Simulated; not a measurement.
**The vacancy V_Ge in ThGeO4 (I4_1/amd) at charge 0**

How does the lattice of ThGeO4 (I4_1/amd) respond to V_Ge at charge 0, and which states lie at the filling edge? The model is a cell of 48 host atoms with 1 Ge taken out.

Program: an electronic-structure code. Level of theory: plane-wave PAW DFT, PBEsol; relaxation and single points of a defect supercell. Results are calculated unless marked as measured.

## 1. Starting point

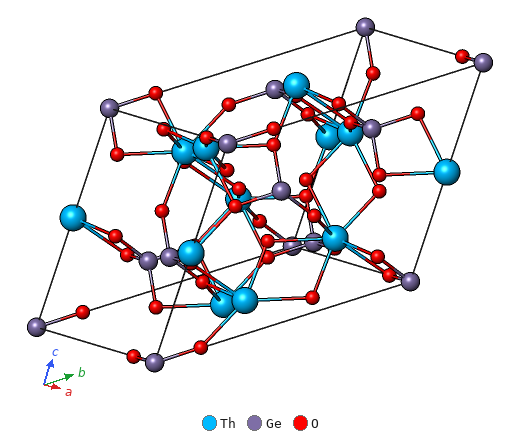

The starting structure, seen slightly off an axis (thorium blue, germanium purple, oxygen red). Some periodic images of atoms are drawn too.

The cell holds 47 atoms: 8 Th, 7 Ge and 32 O. Cell: a = 9.748 Å, b = 9.748 Å, c = 10.235 Å, α = 58.3°, β = 58.3°, γ = 63.3°. It derives from ThGeO4 (space group I4_1/amd). Nearest the centre at fractional (0.500, 0.500, 0.500): O29 at 1.76 Å, O33 at 1.76 Å, O46 at 1.76 Å, O18 at 1.76 Å, Th2 at 3.27 Å, Th4 at 3.27 Å, O20 at 3.62 Å, O25 at 3.62 Å.

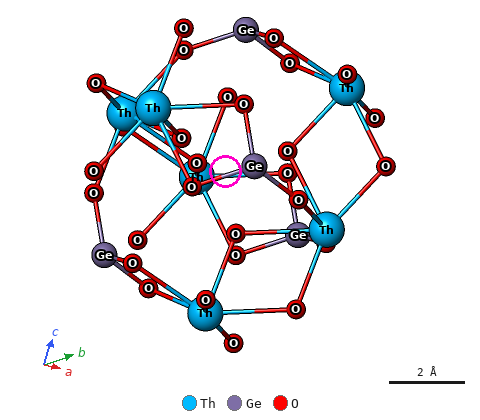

The atoms within 5 Å of the centre. A ring marks the centre wherever it is empty.

Known beforehand: the electronic dielectric constant, (3.93, 3.93, 4.27), and the static one, (14.55, 14.55, 13.71), from a response run on this crystal (DFPT, PBEsol) at that run's own cell.

The cell's shortest repeat is 9.7 Å.

## 2. Geometry, PBEsol

Random displacements of about 0.05 Å break the site symmetry at the start, so that the relaxation can reach a distorted minimum if there is one. Forces are taken at the zone centre alone.

A first try with fixed occupations did not converge (60 cycles in all, 16 s). This run has a Fermi–Dirac width of 0.01 eV.

File q0.relax_smeared/input.yaml:

```yaml
crystal:
  lattice:
    - [0.0, 7.23753662, 6.53044721]
    - [7.23753662, 0.0, 6.53044721]
    - [7.23753662, 7.23753662, 0.0]
  atoms:
    - { symbol: Th, position: [0.0, 0.0, 0.5] }
    - { symbol: Th, position: [0.25, 0.25, 0.75] }
    - { symbol: Th, position: [0.5, 0.5, 0.0] }
    - { symbol: Th, position: [0.75, 0.75, 0.25] }
    - { symbol: Th, position: [0.125, 0.625, 0.375] }
    - { symbol: Th, position: [0.375, 0.875, 0.625] }
    - { symbol: Th, position: [0.625, 0.125, 0.875] }
    - { symbol: Th, position: [0.875, 0.375, 0.125] }
    - { symbol: Ge, position: [0.125, 0.625, 0.875] }
    - { symbol: Ge, position: [0.375, 0.875, 0.125] }
    - { symbol: Ge, position: [0.625, 0.125, 0.375] }
    - { symbol: Ge, position: [0.875, 0.375, 0.625] }
    - { symbol: Ge, position: [0.0, 0.0, 0.0] }
    - { symbol: Ge, position: [0.25, 0.25, 0.25] }
    - { symbol: Ge, position: [0.75, 0.75, 0.75] }
    - { symbol: O, position: [0.00179468, 0.81917169, 0.18082831] }
    - { symbol: O, position: [0.25179468, 0.06917169, 0.43082831] }
    - { symbol: O, position: [0.50179468, 0.31917169, 0.68082831] }
    - { symbol: O, position: [0.75179468, 0.56917169, 0.93082831] }
    - { symbol: O, position: [0.12679468, 0.44417169, 0.87320532] }
    - { symbol: O, position: [0.37679468, 0.69417169, 0.12320532] }
    - { symbol: O, position: [0.62679468, 0.94417169, 0.37320532] }
    - { symbol: O, position: [0.87679468, 0.19417169, 0.62320532] }
    - { symbol: O, position: [0.19417169, 0.87679468, 0.30582831] }
    - { symbol: O, position: [0.44417169, 0.12679468, 0.55582831] }
    - { symbol: O, position: [0.69417169, 0.37679468, 0.80582831] }
    - { symbol: O, position: [0.94417169, 0.62679468, 0.05582831] }
    - { symbol: O, position: [0.06917169, 0.25179468, 0.24820532] }
    - { symbol: O, position: [0.31917169, 0.50179468, 0.49820532] }
    - { symbol: O, position: [0.56917169, 0.75179468, 0.74820532] }
    - { symbol: O, position: [0.81917169, 0.00179468, 0.99820532] }
    - { symbol: O, position: [0.24820532, 0.43082831, 0.25179468] }
    - { symbol: O, position: [0.49820532, 0.68082831, 0.50179468] }
    - { symbol: O, position: [0.74820532, 0.93082831, 0.75179468] }
    - { symbol: O, position: [0.99820532, 0.18082831, 0.00179468] }
    - { symbol: O, position: [0.12320532, 0.80582831, 0.69417169] }
    - { symbol: O, position: [0.37320532, 0.05582831, 0.94417169] }
    - { symbol: O, position: [0.62320532, 0.30582831, 0.19417169] }
    - { symbol: O, position: [0.87320532, 0.55582831, 0.44417169] }
    - { symbol: O, position: [0.05582831, 0.37320532, 0.62679468] }
    - { symbol: O, position: [0.30582831, 0.62320532, 0.87679468] }
    - { symbol: O, position: [0.55582831, 0.87320532, 0.12679468] }
    - { symbol: O, position: [0.80582831, 0.12320532, 0.37679468] }
    - { symbol: O, position: [0.18082831, 0.99820532, 0.81917169] }
    - { symbol: O, position: [0.43082831, 0.24820532, 0.06917169] }
    - { symbol: O, position: [0.68082831, 0.49820532, 0.31917169] }
    - { symbol: O, position: [0.93082831, 0.74820532, 0.56917169] }
  host:
    repeats: [1, 1, 1]
    atoms:
      - { symbol: Th, position: [0.0, 0.0, 0.5] }
      - { symbol: Th, position: [0.25, 0.25, 0.75] }
      # ... 46 more atoms of the perfect host
basis:
  ecutwfc: 420
  xc_grid: 2
hamiltonian:
  xc: pbesol
kpoints:
  mp_grid: { grid: [1, 1, 1] }
scf:
  occupations: { method: fermi_dirac, width: 0.01 }
  max_iter: 60
output:
  forces: true
  charged_corrections:
    epsilon: [3.93, 3.93, 4.27]
    static_epsilon: [14.55, 14.55, 13.71]
    defect_position: [0.5, 0.5, 0.5]
relax:
  f_tol: 0.02
  max_steps: 80
  random_displacement: { amplitude: 0.05, seed: 1970 }
checkpoint:
  write: "../q0.relax_smeared.run"
  compress: false
  write_wavefunctions: true
  write_every: 100000
```

Command:

```
dft run input.yaml --threads 4 --pin off --max-ram 7536MiB --backend cpu --events-out ev --progress --plain --runs-dir out
```

Numbers of over 12 decimals in the logs are rounded to 6 here.

Log:

```text
[... repeated set-up lines and file paths are left out, and long positions are rounded to six places ...]
Engine: dft, aarch64-unknown-linux-gnu
Pseudopotentials: kind: paw
Pseudopotential: Th, paw, valence charge 12, recommended cutoff 420 eV (normal), Th.paw
Pseudopotential: Ge, paw, valence charge 14, recommended cutoff 420 eV (normal), Ge.paw
Pseudopotential: O, paw, valence charge 6, recommended cutoff 420 eV (normal), O.paw
Functional definition: PBEsol
  exchange = pbesol_x
  correlation = pbesol_c
Crystal: 47 atoms, lattice volume = 684.155 Å³
Basis set: ecut = 420 eV, 13357 PW (Γ), exchange–correlation on 144×144×144 points (8 copies of the dense FFT grid, shifted against one another)
Bands: 240, of which v1, the nominal top of the filled ones, is band 193 counted from 1 (192 counted from 0)
Symmetry: 1 space group operations
k-points: 1
Non-local potential: Th, projectors of the file, l = 0: 3, l = 1: 2, l = 2: 2, l = 3: 3
Non-local potential: Ge, projectors of the file, l = 0: 2, l = 1: 2, l = 2: 3, l = 3: 1
Non-local potential: O, projectors of the file, l = 0: 2, l = 1: 2, l = 2: 1
PAW form: soft (Blöchl's): semilocal exchange-correlation on the pseudo side does not see the compensation charge
PAW frozen core: Th, regenerated for the run's functional, and the local potential with it (the file was generated under x = pbe(κ = 0.804, μ = 0.219515), c = pbe(β = 0.066725))
PAW frozen core: Ge, regenerated for the run's functional, and the local potential with it (the file was generated under x = pbe(κ = 0.804, μ = 0.219515), c = pbe(β = 0.066725))
PAW frozen core: O, regenerated for the run's functional, and the local potential with it (the file was generated under x = pbe(κ = 0.804, μ = 0.219515), c = pbe(β = 0.066725))
PAW one-centre angular grid: Th, 590 points (default); XC on 64 Gauss nodes
PAW one-centre angular grid: Ge, 590 points (default); XC on 64 Gauss nodes
PAW one-centre angular grid: O, 110 points (default); XC on 64 Gauss nodes
Initial density: superposition of atomic densities (neutral atoms: chi_scale 0, normalization atom), corrected by the library's trained network
Initial wavefunctions: pseudopotential atomic-orbital guess
Functional: x = pbesol(κ = 0.804, μ = 0.123457), c = pbesol(β = 0.046)
SCF iter   1: F=—  HF=-152211.217381 eV  |F-HF|=—  |Δ(HF+E_count)|=         —  Δρ=2.55e-2  dr2=3.87e0  ethr=1.77e-3  ⟨swp⟩=6.0  Hψ=888  notcnv=0  defer=33
preconditioner: auto → Resta (q_TF=auto, 2.480 Å⁻¹)  ε∞=4.1  [insulator: Δε(μ)=0.108 eV  Ē_g=15.561 eV  σ=0.010 eV  W_gap=0.99  n_scr=164 (ndim 8)  ℏωp=27.3 eV  f_vac=0.078  D(μ)=1.83/eV (n_scr^D=0)  ε∞_Penn≈4.1]
SCF iter   2: F=—  HF=-152211.139021 eV  |F-HF|=—  |Δ(HF+E_count)|=   7.84e-2  Δρ=4.36e-2  dr2=1.95e1  ethr=1.00e-3  ⟨swp⟩=2.0  Hψ=419  notcnv=0  defer=36  recentre
SCF iter   3: F=—  HF=-152210.696658 eV  |F-HF|=—  |Δ(HF+E_count)|=   4.42e-1  Δρ=1.78e-2  dr2=1.94e0  ethr=1.00e-3  ⟨swp⟩=2.0  Hψ=409  notcnv=0  defer=36
SCF iter   4: F=—  HF=-152210.581320 eV  |F-HF|=—  |Δ(HF+E_count)|=   1.15e-1  Δρ=1.78e-2  dr2=1.45e0  ethr=5.02e-4  ⟨swp⟩=2.0  Hψ=232  notcnv=0  defer=36
SCF iter   5: F=—  HF=-152210.536933 eV  |F-HF|=—  |Δ(HF+E_count)|=   4.44e-2  Δρ=1.01e-2  dr2=6.05e-1  ethr=3.76e-4  ⟨swp⟩=1.0  Hψ=276  notcnv=0  defer=36
SCF iter   6: F=—  HF=-152210.525384 eV  |F-HF|=—  |Δ(HF+E_count)|=   1.15e-2  Δρ=7.48e-3  dr2=3.86e-1  ethr=1.57e-4  ⟨swp⟩=1.0  Hψ=201  notcnv=0  defer=36
SCF iter   7: F=—  HF=-152210.520556 eV  |F-HF|=—  |Δ(HF+E_count)|=   4.83e-3  Δρ=8.14e-3  dr2=3.42e-1  ethr=9.99e-5  ⟨swp⟩=1.0  Hψ=201  notcnv=0  defer=36
SCF iter   8: F=—  HF=-152210.513886 eV  |F-HF|=—  |Δ(HF+E_count)|=   6.67e-3  Δρ=4.73e-3  dr2=1.44e-1  ethr=8.85e-5  ⟨swp⟩=1.0  Hψ=201  notcnv=0  defer=36
SCF iter   9: F=—  HF=-152210.512751 eV  |F-HF|=—  |Δ(HF+E_count)|=   1.13e-3  Δρ=4.53e-3  dr2=1.18e-1  ethr=3.73e-5  ⟨swp⟩=1.0  Hψ=201  notcnv=0  defer=36
SCF iter  10: F=—  HF=-152210.510047 eV  |F-HF|=—  |Δ(HF+E_count)|=   2.70e-3  Δρ=1.44e-3  dr2=1.49e-2  ethr=3.06e-5  ⟨swp⟩=1.0  Hψ=201  notcnv=0  defer=36
SCF iter  11: F=—  HF=-152210.509557 eV  |F-HF|=—  |Δ(HF+E_count)|=   4.90e-4  Δρ=8.49e-4  dr2=5.64e-3  ethr=3.87e-6  ⟨swp⟩=1.0  Hψ=201  notcnv=0  defer=37
SCF iter  12: F=—  HF=-152210.510469 eV  |F-HF|=—  |Δ(HF+E_count)|=   9.12e-4  Δρ=7.50e-4  dr2=5.12e-3  ethr=1.46e-6  ⟨swp⟩=1.0  Hψ=240  notcnv=0  defer=39
SCF iter  13: F=—  HF=-152210.510382 eV  |F-HF|=—  |Δ(HF+E_count)|=   8.69e-5  Δρ=5.27e-4  dr2=2.37e-3  ethr=1.33e-6  ⟨swp⟩=1.0  Hψ=201  notcnv=0  defer=39
SCF iter  14: F=—  HF=-152210.510304 eV  |F-HF|=—  |Δ(HF+E_count)|=   7.84e-5  Δρ=5.29e-4  dr2=2.31e-3  ethr=6.15e-7  ⟨swp⟩=1.0  Hψ=201  notcnv=0  defer=39
SCF iter  15: F=—  HF=-152210.510254 eV  |F-HF|=—  |Δ(HF+E_count)|=   4.95e-5  Δρ=3.73e-4  dr2=1.18e-3  ethr=5.97e-7  ⟨swp⟩=1.0  Hψ=201  notcnv=0  defer=39
SCF iter  16: F=—  HF=-152210.510216 eV  |F-HF|=—  |Δ(HF+E_count)|=   3.85e-5  Δρ=2.97e-4  dr2=7.66e-4  ethr=3.05e-7  ⟨swp⟩=1.0  Hψ=201  notcnv=0  defer=39
SCF iter  17: F=—  HF=-152210.510215 eV  |F-HF|=—  |Δ(HF+E_count)|=   1.01e-6  Δρ=1.96e-4  dr2=3.55e-4  ethr=1.98e-7  ⟨swp⟩=1.0  Hψ=201  notcnv=0  defer=39
SCF iter  18: F=—  HF=-152210.510212 eV  |F-HF|=—  |Δ(HF+E_count)|=   2.43e-6  Δρ=1.76e-4  dr2=2.97e-4  ethr=9.20e-8  ⟨swp⟩=1.0  Hψ=201  notcnv=0  defer=39
SCF iter  19: F=—  HF=-152210.510209 eV  |F-HF|=—  |Δ(HF+E_count)|=   2.94e-6  Δρ=1.78e-4  dr2=2.75e-4  ethr=7.70e-8  ⟨swp⟩=1.0  Hψ=201  notcnv=0  defer=39
SCF iter  20: F=—  HF=-152210.510206 eV  |F-HF|=—  |Δ(HF+E_count)|=   3.22e-6  Δρ=1.28e-4  dr2=1.71e-4  ethr=7.13e-8  ⟨swp⟩=1.0  Hψ=201  notcnv=0  defer=39
SCF iter  21: F=—  HF=-152210.510206 eV  |F-HF|=—  |Δ(HF+E_count)|=   3.03e-7  Δρ=1.17e-4  dr2=1.31e-4  ethr=4.43e-8  ⟨swp⟩=1.0  Hψ=201  notcnv=0  defer=39
SCF iter  22: F=—  HF=-152210.510206 eV  |F-HF|=—  |Δ(HF+E_count)|=   6.26e-7  Δρ=6.63e-5  dr2=4.23e-5  ethr=3.39e-8  ⟨swp⟩=1.0  Hψ=201  notcnv=0  defer=39
SCF iter  23: F=—  HF=-152210.510205 eV  |F-HF|=—  |Δ(HF+E_count)|=   1.26e-7  Δρ=5.03e-5  dr2=2.48e-5  ethr=1.10e-8  ⟨swp⟩=1.0  Hψ=201  notcnv=0  defer=39
SCF iter  24: F=—  HF=-152210.510205 eV  |F-HF|=—  |Δ(HF+E_count)|=   3.01e-7  Δρ=5.73e-5  dr2=2.39e-5  ethr=6.43e-9  ⟨swp⟩=1.0  Hψ=201  notcnv=0  defer=39
SCF iter  25: F=-152210.510196 eV  HF=-152210.510205 eV  |F-HF|=8.66e-6  |Δ(HF+E_count)|=   1.16e-7  Δρ=2.94e-5  dr2=9.40e-6  ethr=2.59e-9  ⟨swp⟩=2.0  Hψ=497  notcnv=0
SCF 1 converged in 25 iterations: F = -152210.510196 eV  dr2 = 9.40e-6
  greatest PAW one-centre occupation: 0.999 electrons in one spin orbital (limit 2), on the Ge atom at site 13 (counted from 0), in its partial waves of l = 2
relax step   1: F+E_penalty+E_count = -152210.51019640 eV  Δ(F+E_penalty+E_count) = +0.000e0 eV  max|allowed force component| = 2.337e0 eV/Å  Δτ_max = 0.0000 Å  (25 SCF iters, dr2 threshold 1.00e-5 eV, accepted)
[... the SCF cycles and remarks between the steps are left out from here to the last step ...]
relax step   2: F+E_penalty+E_count = -152211.71426403 eV  Δ(F+E_penalty+E_count) = -1.204e0 eV  max|allowed force component| = 2.350e0 eV/Å  Δτ_max = 0.1926 Å  (12 SCF iters, dr2 threshold 1.00e-4 eV, accepted)
relax step   3: F+E_penalty+E_count = -152212.22597750 eV  Δ(F+E_penalty+E_count) = -5.117e-1 eV  max|allowed force component| = 1.282e0 eV/Å  Δτ_max = 0.1752 Å  (11 SCF iters, dr2 threshold 1.00e-4 eV, accepted)
relax step   4: F+E_penalty+E_count = -152212.43046945 eV  Δ(F+E_penalty+E_count) = -2.045e-1 eV  max|allowed force component| = 2.536e-1 eV/Å  Δτ_max = 0.0816 Å  (10 SCF iters, dr2 threshold 1.00e-4 eV, accepted)
relax step   5: F+E_penalty+E_count = -152212.45151954 eV  Δ(F+E_penalty+E_count) = -2.105e-2 eV  max|allowed force component| = 7.560e-2 eV/Å  Δτ_max = 0.0281 Å  (9 SCF iters, dr2 threshold 4.02e-6 eV, accepted)
SCF iter   1: F=—  HF=-152212.452207 eV  |F-HF|=—  |Δ(HF+E_count)|=         —  Δρ=9.40e-4  dr2=6.63e-3  ethr=9.20e-6  ⟨swp⟩=6.0  Hψ=602  notcnv=0  defer=39
SCF iter   2: F=—  HF=-152212.453625 eV  |F-HF|=—  |Δ(HF+E_count)|=   1.42e-3  Δρ=1.79e-3  dr2=2.93e-2  ethr=1.72e-6  ⟨swp⟩=2.0  Hψ=427  notcnv=0  defer=39  recentre
SCF iter   3: F=—  HF=-152212.451733 eV  |F-HF|=—  |Δ(HF+E_count)|=   1.89e-3  Δρ=5.25e-4  dr2=1.68e-3  ethr=1.72e-6  ⟨swp⟩=2.0  Hψ=305  notcnv=0  defer=39
SCF iter   4: F=—  HF=-152212.451663 eV  |F-HF|=—  |Δ(HF+E_count)|=   7.01e-5  Δρ=3.84e-4  dr2=1.22e-3  ethr=4.34e-7  ⟨swp⟩=2.0  Hψ=214  notcnv=0  defer=39
SCF iter   5: F=—  HF=-152212.451599 eV  |F-HF|=—  |Δ(HF+E_count)|=   6.34e-5  Δρ=8.24e-5  dr2=4.90e-5  ethr=3.16e-7  ⟨swp⟩=2.0  Hψ=215  notcnv=0  defer=39
SCF iter   6: F=—  HF=-152212.452623 eV  |F-HF|=—  |Δ(HF+E_count)|=   1.02e-3  Δρ=4.04e-5  dr2=1.35e-5  ethr=1.27e-8  ⟨swp⟩=2.0  Hψ=258  notcnv=0  defer=39
SCF iter   7: F=—  HF=-152212.452623 eV  |F-HF|=—  |Δ(HF+E_count)|=   6.73e-7  Δρ=4.67e-5  dr2=2.07e-5  ethr=3.50e-9  ⟨swp⟩=2.0  Hψ=258  notcnv=0  defer=39
SCF iter   8: F=—  HF=-152212.452622 eV  |F-HF|=—  |Δ(HF+E_count)|=   8.37e-7  Δρ=1.17e-5  dr2=9.78e-7  ethr=3.50e-9  ⟨swp⟩=2.0  Hψ=249  notcnv=0  defer=39
SCF iter   9: F=—  HF=-152212.452622 eV  |F-HF|=—  |Δ(HF+E_count)|=   1.58e-7  Δρ=6.29e-6  dr2=2.09e-7  ethr=2.53e-10  ⟨swp⟩=2.0  Hψ=269  notcnv=0  defer=39
SCF iter  10: F=—  HF=-152212.452623 eV  |F-HF|=—  |Δ(HF+E_count)|=   1.32e-7  Δρ=4.68e-6  dr2=1.67e-7  ethr=2.59e-11  ⟨swp⟩=4.0  Hψ=722  notcnv=0
SCF iter  11: F=—  HF=-152212.452623 eV  |F-HF|=—  |Δ(HF+E_count)|=   2.63e-8  Δρ=5.32e-6  dr2=2.61e-7  ethr=4.32e-11  ⟨swp⟩=2.0  Hψ=296  notcnv=0  defer=39
SCF iter  12: F=-152212.452623 eV  HF=-152212.452623 eV  |F-HF|=1.06e-8  |Δ(HF+E_count)|=   6.72e-9  Δρ=1.67e-6  dr2=2.43e-8  ethr=2.59e-11  ⟨swp⟩=2.0  Hψ=597  notcnv=0
SCF 6 converged in 12 iterations: F = -152212.452623 eV  dr2 = 2.43e-8
relax step   6: F+E_penalty+E_count = -152212.45262264 eV  Δ(F+E_penalty+E_count) = -1.103e-3 eV  max|allowed force component| = 1.332e-2 eV/Å  Δτ_max = 0.0070 Å  (12 SCF iters, accepted)
NSCF: frozen V_eff on 1 k-points
the band table was solved once a step of the walk had ended and its energy, with any forces and stress, was formed, with the checks that follow a solve (1075 applications of the Hamiltonian). They found nothing against the state; [...]
SCF converged after 12 iterations
Free energy (F): -152212.452623 eV
Harris-Foulkes:  -152212.452623 eV  (|F-HF|=1.06e-8)
Internal energy: -152212.452573 eV  (E = F + TS)
E sigma→0 (E₀):  -152212.452598 eV
Entropy (-TS):   -0.000049 eV (-0.001 meV/atom)
Fermi energy:    7.258942 eV
--- Per-component energies (eV) ---
  E_band       = -1603.898503
  E_kinetic    = 8191.413610
  E_local      = -35009.835586  (includes V_loc(G=0)·N_el)
  E_nonlocal   = 5808.914180
  E_hartree    = 14024.468294
  E_xc         = -5944.687620
  E_vxc        = -4867.255576  (∫ρ·V_xc dr)
  E_paw        = -113754.377121  (= ΣΔE_a)
  E_vpaw       = -3776.153418  (= ΣTr[D̂ρ^β])
  E_aug_tail   = 0.078397  (compensation charges beyond the density's cutoff)
  E_ewald      = -25537.080123
  E_core_change = 8.653395  (= ΣΔE_core)
  E_smearing   = -0.000049  (= −TS)
  E_closure    = 0.000000  (closes the sum)
  Σ components = -152212.452623   (vs F -152212.452623, Δ=0.00e0)
--- Forces (eV/Å), atoms counted from 1 ---
  atom   1  Th    -0.00323910     0.00084571     0.00012547
  atom   2  Th    -0.00353028    -0.00209712     0.00789626
  [... 1 atom left out ...]
  atom   4  Th     0.00499779    -0.00063461    -0.01311448
  [... 13 atoms left out ...]
  atom  18  O      0.00172776    -0.00243778     0.00334716
  [... 1 atom left out ...]
  atom  20  O     -0.00165986    -0.00125230    -0.00292759
  [... 4 atoms left out ...]
  atom  25  O      0.00432968     0.00058654    -0.00677751
  [... 3 atoms left out ...]
  atom  29  O      0.00071365    -0.00185561     0.00087078
  [... 3 atoms left out ...]
  atom  33  O      0.00568823     0.00169063     0.00102639
  [... 5 atoms left out ...]
  atom  39  O      0.00096811    -0.00435274     0.00280418
  [... 2 atoms left out ...]
  atom  42  O      0.00024890     0.00167695     0.00155122
  [... 3 atoms left out ...]
  atom  46  O      0.00120681    -0.00041828    -0.00062228
  [... 1 atom left out ...]
  max |Σ_I F_I| component: 8.52e-5 eV/Å
--- Band table (eV) ---
  k-point 0: bands = ["-29.1937", "-29.1886", "-29.0930", "-29.0783", [... 232 left out ...] "13.4002", "13.4006", "13.4045", "13.4420"]
--- Relaxed structure (6 steps of the walk, 6 accepted, 0 SCFs on fresh bases) ---
  F+E_penalty+E_count = -152212.45262264 eV   max|allowed force component| = 1.332e-2 eV/Å
  atoms:
    - { symbol: Th, position: [-0.000422, 0.000401, 0.500751] }
    - { symbol: Th, position: [0.255294, 0.255975, 0.745232] }
    [... 1 atom left out ...]
    - { symbol: Th, position: [0.744059, 0.744646, 0.256443] }
    [... 13 atoms left out ...]
    - { symbol: O, position: [0.494640, 0.302812, 0.698166] }
    [... 1 atom left out ...]
    - { symbol: O, position: [0.123782, 0.444693, 0.876658] }
    [... 4 atoms left out ...]
    - { symbol: O, position: [0.443889, 0.124565, 0.556405] }
    [... 3 atoms left out ...]
    - { symbol: O, position: [0.302366, 0.495140, 0.505928] }
    [... 3 atoms left out ...]
    - { symbol: O, position: [0.504719, 0.697705, 0.495591] }
    [... 5 atoms left out ...]
    - { symbol: O, position: [0.875528, 0.555894, 0.445167] }
    [... 2 atoms left out ...]
    - { symbol: O, position: [0.555344, 0.876166, 0.124942] }
    [... 3 atoms left out ...]
    - { symbol: O, position: [0.696947, 0.505435, 0.303505] }
    [... 1 atom left out ...]
```

Run time: 40 s. Hardware: 4 threads of Arm Neoverse V1, shared host; peak memory 0.96 GiB; 2.5 min of CPU time.

(Part 1 of 2 ends here.)

[Logs are printed without paths, hosts, clocks, repeated set-up lines and the standing remarks that a program may print on its own settings, such as how far it seeks lower states.]

[Hosts, paths, dates, database ids (printed as entryN), source tags and the programs' standing remarks are cut or masked in the printed files.]

[A defect's name tells the site on which it was built; relaxed atoms can leave that site.]

[For some hosts the program warned that the k-mesh of the response run may be too coarse for force constants and the static dielectric constant; such warnings are not shown here.]
